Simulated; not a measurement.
# Al2O3 (R-3c): Al_i (8-fold void), q = 0, part 2 of 2

Wanted: the geometry of Al_i (8-fold void) at charge 0 in Al2O3 (R-3c), and the states that it brings. We take a cell of 80 host atoms with 1 Al put in.

Plane-wave PAW DFT, PBEsol; relaxation and single points of a defect supercell.

So far: Set-up; Relaxing the atoms, PBEsol.

## Step 2: Relaxing the atoms, PBEsol (continued)

Level of this step: plane-wave PAW DFT, PBEsol; relaxation of all atoms of a defect supercell; PAW set soft_1.

Step by step:

```
step  energy less that of the first step (eV)  largest force component (eV/Å)
   1                                   0.0000                         14.1852
   2                                  -4.8130                          7.3308
   3                                  -7.6320                          3.1881
   4                                  -8.5757                          0.7871
   5                                  -8.7843                          0.5319
   6                                  -8.7934                          0.6220
   7                                  -8.7130                          0.5167
   8                                  -8.8495                          0.1086
   9                                  -8.8542                          0.0356
  10                                  -8.8548                          0.0190
  11                                  -8.8554                          0.0640
  12                                  -8.8559                          0.0929
  13                                  -8.8571                          0.1406
  14                                  -8.8582                          0.0410
  15                                  -8.8545                          0.1636
  16                                  -8.8586                          0.0341
  17                                  -8.8596                          0.0088
```

Relaxation steps 7, 15 were tried and not accepted.

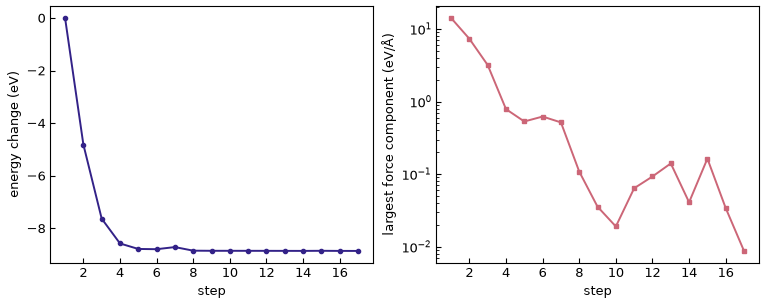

Energy and largest force along the relaxation.

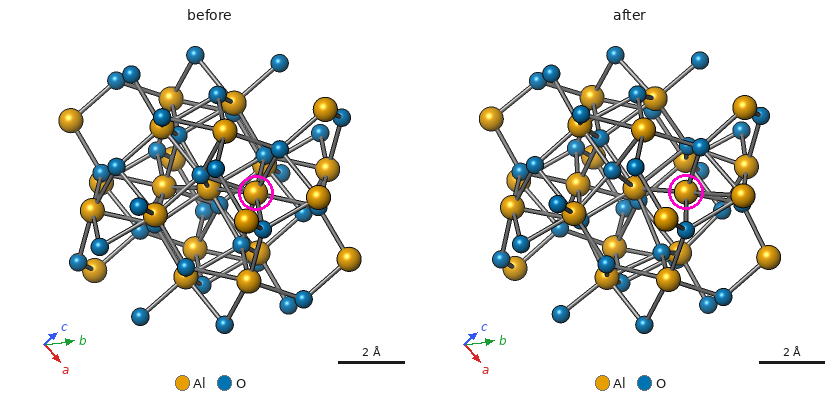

Before and after: the atoms that start within 5 Å of the centre. Al63, which moves most, is ringed if it is among them.

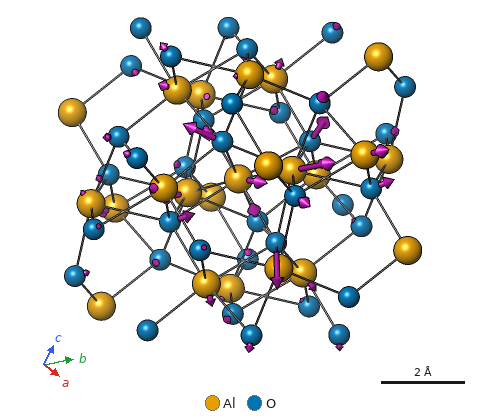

Displacements in the relaxation from the typed sites near the centre, exaggerated, the mean shift taken out; the longest in the cell stands for 0.46 Å.

The atoms that moved most (Å, from the sites as typed, ahead of the random displacement, the mean shift of all atoms taken out):

```
atom      dx      dy      dz  length
Al63   0.006   0.004   0.461   0.461
 O75   0.159   0.286  -0.067   0.334
 O47   0.164  -0.279  -0.074   0.332
 O28  -0.323  -0.008  -0.078   0.332
Al12   0.001  -0.001  -0.282   0.282
Al64   0.000  -0.002   0.218   0.218
Al81  -0.003   0.069   0.206   0.218
 O36   0.028  -0.143   0.077   0.164
```

The largest force component ends at 0.0088 eV/Å, within the tolerance of 0.02 eV/Å. The energy fell by 8.86 eV, counted from the randomly displaced start.

Neighbours of Al81 at the end:

```
atom  distance (Å)
 O10         1.944
 O36         1.948
 O59         1.952
 O28         2.131
 O47         2.138
 O75         2.156
Al63         2.181
Al12         2.413
```

## Step 3: Levels and charges at this geometry

Defect states can disperse in a cell of this size, so the energy is taken again at a 2×2×2 shifted mesh, on the relaxed structure. This run also reports how far each state near the gap is spread, and the spin density at the nuclei.

The sampling is now a 2×2×2 shifted mesh.

Input file q0_M1.point/input.yaml:

```yaml
crystal:
  checkpoint: "../q0_M1.relax.run"
  host: checkpoint
basis:
  ecutwfc: 420
  xc_grid: 2
hamiltonian:
  xc: pbesol
  pseudopotentials: { kind: paw, paw: { folder: soft_1 }, xc_functional: pbe }
kpoints:
  mp_grid: { grid: [2, 2, 2], shift: [0.5, 0.5, 0.5] }
magnetization:
  spin_polarized: true
  initial_magnetization: 1
  spin_locking: { lock_magnetization: hard }
scf:
  occupations: { method: fermi_dirac, width: 0.01 }
  max_iter: 100
output:
  forces: true
  eigenvalues: true
  charged_corrections:
    epsilon: [3.29, 3.29, 3.26]
    static_epsilon: [9.66, 9.66, 11.75]
    defect_position: [0.494839, 0.495925, 0.009237]
  eigenstates: { localisation: true }
  populations: true
  efg: {}
checkpoint:
  read: "../q0_M1.relax.run"
  write: "../q0_M1.point.run"
  compress: false
  write_wavefunctions: false
  write_every: 100000
```

Launch:

```console
> dft run input.yaml --threads 4 --pin off --max-ram 7536MiB --backend cpu --events-out ev --progress --plain --runs-dir out
```

Numbers of over 12 decimals in the logs are rounded to 6 here.

Log:

```text
[...]
crystal.checkpoint: the structure is that of <dir>, a `relax` run, at its step 17: its result, under pbesol at a charge of 0 e; 81 atoms read, 0 with a starting moment; crystal.structure_sha256 for this input is
[...]
Crystal: 81 atoms, lattice volume = 684.717 Å³
Basis set: ecut = 420 eV, 13355 PW (Γ), exchange–correlation on 144×144×144 points (8 copies of the dense FFT grid, shifted against one another)
Bands: 275, of which v1, the nominal top of the filled ones, is band 194 counted from 1 (193 counted from 0)
Symmetry: 1 space group operations
[...]
k-points: 4 of 8 (time reversal used)
[...]
Stability of the state it starts from, as read at its close in the collinear treatment: not read negative (Ritz values of 1 − χ₀K, real part plus size of imaginary part, from 1.1 to 1.5, by its mixing steps under no symmetry); [...]
Starting moments: Σ|m| = 1 μB on 81 of 81 sites; this step starts from the density that it was given
[...]
iter 1 solved again at ethr=2.80e-6 eV; its pass at ethr=3.10e-3 eV (dr2=1.08e-2 eV) is discarded
[...]
SCF iter   7: F=-44343.995466 eV  HF=-44343.995466 eV  |F-HF|=4.08e-9  |Δ(HF+E_count)|=   1.03e-8  Δρ=7.70e-7 (↑6.91e-7 ↓7.70e-7)  dr2=1.03e-8  dr2_m=3.79e-10  M=1.000 μB ∫|m|=1.010 μB  ethr=2.58e-11  ⟨swp⟩=9.0  Hψ=8063  notcnv=0
SCF 1 converged in 7 iterations: F = -44343.995466 eV  dr2 = 1.03e-8
[...]
SCF converged after 7 iterations
[...]
Magnetization: 1.0000 μB (194.0000 up, 193.0000 down)
Absolute magnetization: 1.0097 μB (∫|ρ↑−ρ↓|, with the PAW one-centre terms)
[...]
Per-site moments (μB) at R_I (Å): [(0.00315717, 0.753042), (0.00326748, 0.766032), (0.00291168, 0.760293), [... 78 left out ...]
Free energy (F): -44343.995466 eV
[...]
Internal energy: -44343.995466 eV  (E = F + TS)
E sigma→0 (E₀):  -44343.995466 eV
Fermi energy:    14.554015 (↑ 15.104325, ↓ 13.552295) eV
[...]
--- Forces (eV/Å), atoms counted from 1 ---
  atom   1  Al     0.00915313     0.04104462     0.07536767
  atom   2  Al    -0.00422977     0.06531060    -0.04694614
  [... 7 atoms left out ...]
  atom  10  O     -0.00681731     0.01134974    -0.05816693
  [... 1 atom left out ...]
  atom  12  Al     0.00397950     0.00457153     0.00995410
  [... 15 atoms left out ...]
  atom  28  O     -0.17205940     0.00033288    -0.09074988
  [... 7 atoms left out ...]
  atom  36  O      0.00024388     0.00747613    -0.05911927
  [... 10 atoms left out ...]
  atom  47  O      0.08105118    -0.14686500    -0.09585241
  [... 11 atoms left out ...]
  atom  59  O     -0.00370199    -0.00366467    -0.05638952
  [... 3 atoms left out ...]
  atom  63  Al    -0.00008350    -0.00554611    -0.10310938
  [... 11 atoms left out ...]
  atom  75  O      0.08494098     0.14361914    -0.09098656
  [... 5 atoms left out ...]
  atom  81  Al     0.00071900    -0.00180284     0.19594808
  max |Σ_I F_I| component: 1.55e-5 eV/Å
--- PAW observables at the nuclei: V_zz in 10²¹ V/m², potentials from the cell's mean, atoms counted from 1 ---
  atom   1  Al V_zz =    -2.173044   η = 0.4620   by run symmetry: allowed
            electrostatic potential = -1232.037292 V   contact ρ = 10082.238256 e/Å³   contact ρ_s (e/Å³): all electrons +0.358291, valence +0.366778
  [... 16 lines on atoms farther from the defect left out ...]
  atom  10  O  V_zz =    -2.503218   η = 0.3916   by run symmetry: allowed
[...]
atom  12  Al V_zz =    -0.378800   η = 0.0519   by run symmetry: allowed
[...]
atom  28  O  V_zz =    -5.696830   η = 0.5760   by run symmetry: allowed
[...]
atom  36  O  V_zz =    -2.510565   η = 0.3924   by run symmetry: allowed
[...]
atom  47  O  V_zz =    -5.716150   η = 0.5581   by run symmetry: allowed
[...]
atom  59  O  V_zz =    -2.511649   η = 0.4002   by run symmetry: allowed
[...]
atom  63  Al V_zz =    -8.136111   η = 0.0110   by run symmetry: allowed
[...]
atom  75  O  V_zz =    -5.778868   η = 0.5667   by run symmetry: allowed
[...]
atom  81  Al V_zz =    -6.676771   η = 0.0108   by run symmetry: allowed
[...]
--- Band table (eV; the first three rows and the last of 8) ---
[...]
[... further k-points left out ...]
--- Löwdin populations: 81 sites ---
  site symbol       q [e]    m [muB]
     0     Al      1.7523     0.0168
     1     Al      1.7568     0.0151
  [... 7 atoms left out ...]
     9      O      6.7432     0.0126
  [... 1 atom left out ...]
    11     Al      1.7841     0.0148
  [... 15 atoms left out ...]
    27      O      6.7924     0.0063
  [... 7 atoms left out ...]
    35      O      6.7432     0.0127
  [... 10 atoms left out ...]
    46      O      6.7928     0.0063
  [... 11 atoms left out ...]
    58      O      6.7430     0.0126
  [... 3 atoms left out ...]
    62     Al      2.1898     0.0344
  [... 11 atoms left out ...]
    74      O      6.7930     0.0063
  [... 5 atoms left out ...]
    80     Al      2.1320     0.0336
  spilling = 0.008067 (of n_electrons = 387.000000)
```

Wall time 2.2 min (4 threads of Arm Neoverse V1, shared host); peak memory 3.8 GiB.

Under PBEsol at a 2×2×2 shifted mesh the largest force component on this structure is 0.20 eV/Å, so it isn't at rest in these settings.

From eigenstates.tsv, first k-point; energies on the run's zero. The participation number counts the atoms that a state is spread over, of 81; bands count from 0.

```
spin  band  energy (eV)  occupation  participation  largest share on  share
down   187        7.463        1.00           30.0               O39   0.08
down   188        7.517        1.00           33.0               O29   0.06
down   189        7.537        1.00           36.6                O6   0.05
down   190        7.828        1.00           13.7               O15   0.17
down   191        7.840        1.00           13.4               O17   0.15
down   192       12.768        1.00            7.3              Al63   0.25
down   193       14.189        0.00           72.1              Al63   0.03
down   194       15.429        0.00           71.2              Al81   0.03
down   195       16.281        0.00           34.8              Al81   0.07
down   196       16.325        0.00           29.7              Al63   0.08
down   197       16.363        0.00           54.9              Al64   0.04
  up   188        7.504        1.00           33.0               O29   0.06
  up   189        7.524        1.00           36.6                O6   0.05
  up   190        7.815        1.00           13.6               O15   0.17
  up   191        7.827        1.00           13.4               O17   0.16
  up   192       12.712        1.00            7.2              Al63   0.25
  up   193       14.132        1.00           72.1              Al63   0.03
  up   194       15.379        0.00           71.2              Al81   0.03
  up   195       16.241        0.00           35.3              Al81   0.07
  up   196       16.288        0.00           30.2              Al63   0.08
  up   197       16.314        0.00           52.9              Al64   0.05
  up   198       16.447        0.00           35.6              Al64   0.08
```

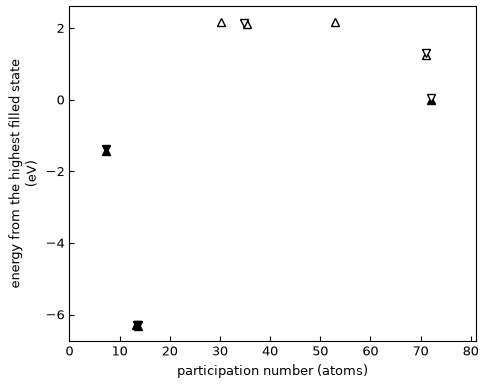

States next to the filling edge at the first k-point: energy against spread. Filled marks are occupied, open marks empty; triangles up and down are the spins.

Valence electrons by atom (Löwdin), nearest atoms first, with the excess over far atoms of the same element, which can also hold differences between inequivalent host sites (the log counts sites from 0):

```
atom  distance from the centre (Å)  electrons  excess
Al81                          0.22      2.132   0.381
 O10                          1.78      6.743  -0.034
 O59                          1.82      6.743  -0.035
 O36                          1.88      6.743  -0.034
 O47                          2.16      6.793   0.015
Al12                          2.21      1.784   0.033
 O28                          2.23      6.792   0.015
 O75                          2.29      6.793   0.015
```

The atoms' spheres hold 0.44 of the 1 μB, none over 0.02 μB.

Isotropic hyperfine couplings from the contact spin densities (Fermi contact term with core polarisation, no dipolar part), the largest:

```
atom  isotope  distance from the centre (Å)  contact spin density (e/Å³)  A (MHz)
Al61     27Al                          5.48                        0.720    124.4
Al73     27Al                          3.74                        0.614    106.1
Al23     27Al                          3.66                        0.610    105.4
Al43     27Al                          3.65                        0.609    105.2
Al64     27Al                          4.80                        0.565     97.6
Al11     27Al                          4.73                        0.543     93.7
Al12     27Al                          2.21                        0.522     90.1
 O69      17O                          4.27                        0.946    -85.0
 O66      17O                          4.15                        0.943    -84.7
 O70      17O                          4.18                        0.941    -84.6
```

From the caveats of place-levels on the PBEsol run of this state at a 2×2×2 shifted mesh, each cut to its opening words:

- charge 0 (1 μB): its alignment with the host at atomic sites is doubtful: the mean over the far sites moves by -0.0677 eV from their farther parts to their nearer, more than [...]
- charge 0 (1 μB): its displacements don't fall off away from the defect: farther atoms stand 0.023 Å off the host's places
- charge 0 (1 μB): its moments are held at its close (magnetization.spin_locking), by a field of 0.365 eV a Bohr magneton, and its energy and levels are of the state that this [...]

## Step 4: What came out

| Quantity | Value |
| --- | --- |
| charge | 0 |
| total moment | 1.00 μB, locked in the input |
| energy gained in the first finished relaxation of this state as set up | 8.86 eV, from the start as set up |
| largest displacement from the places given at the start | 0.46 Å |
| neighbours of Al81 | O 1.94, O 1.95, O 1.95, O 2.13, O 2.14, O 2.16, Al 2.18 Å |
| states at the filling edge | highest filled above lowest empty |

In words: At charge 0 the cell relaxes by 8.86 eV from its start (a figure that depends in part on that start) in its first finished relaxation; after the last one (PBEsol) atoms stand up to 0.46 Å from the places given at the start. place-levels (PBEsol) holds charge 0 at 1 μB, and puts (+1/0) at 5.49 eV (with band filling) (no change of the lowest state) above the valence top, with a gap of 6.04 eV. The energy fell by 8.860 eV from the randomly displaced start; against the sites as typed, Al63 ends farthest off, by 0.46 Å, once the mean shift is taken out. Under PBEsol at a 2×2×2 shifted mesh, the highest filled level lies above the lowest empty one, over k-points or spin channels, under a smearing of 0.01 eV. Under PBEsol the spin or a carrier reads as spread out; as far as it is, those hyperfine couplings shrink as the cell grows and aren't those of a centre alone. What this leaves open: PBEsol makes the gap too small and tends to spread out bound carriers; force components of up to 0.20 eV/Å remain in a run at the final settings.

[Logs are printed without paths, hosts, clocks, repeated set-up lines and the standing remarks that a program may print on its own settings, such as how far it seeks lower states.]

[Hosts, paths, dates, database ids (printed as entryN), source tags and the programs' standing remarks are cut or masked in the printed files.]

[A defect's name tells the site on which it was built; relaxed atoms can leave that site.]

[For some hosts the program warned that the k-mesh of the response run may be too coarse for force constants and the static dielectric constant; such warnings are not shown here.]
